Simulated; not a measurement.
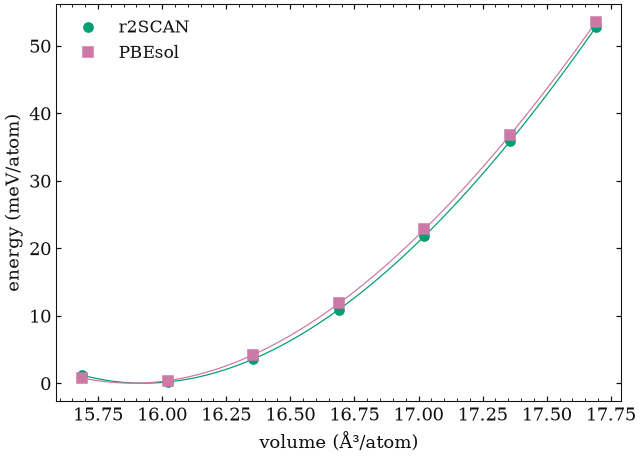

The picture above shows the energy against volume, with one curve for each functional, for ZnO (space group P6_3/mmc).

How it was computed, with an electronic-structure code: all-electron LAPW DFT, no spin polarisation; energies at scaled volumes of the given cell, shape and fractions fixed, counted from the fit's minimum, third-order Birch-Murnaghan fit. All runs: no spin polarisation.

k mesh 9×9×4; occupations Fermi–Dirac; smearing width 0.05 eV; potentials all electron LAPW, scalar relativistic.

Question: Order the curves by fitted equilibrium volume, smallest first.

Answer: PBEsol 15.883, r2SCAN 15.927 Å³/atom.

Question: Order the curves by fitted bulk modulus, smallest first.

Answer: PBEsol 101.2, r2SCAN 104.2 GPa.

Caveats: shape and atomic fractions are frozen while scaling, which makes layered, chain and framework solids too stiff.

The computed values:

r2SCAN:
```csv
volume (Å³/atom),energy (meV/atom)
15.69,1.20
16.02,0.18
16.36,3.58
16.69,10.91
17.02,21.80
17.36,35.83
17.69,52.71
```

PBEsol:
```csv
volume (Å³/atom),energy (meV/atom)
15.69,0.77
16.02,0.38
16.36,4.21
16.69,11.82
17.02,22.80
17.36,36.79
17.69,53.46
```

Wall times with 4 atoms in the input: PBEsol equation of state, 2.3 min; r2SCAN equation of state, 2.5 min. They ran on 2 threads of Arm Neoverse V2. This isn't a like-for-like benchmark. The hosts were shared with other jobs. The program was a development build.
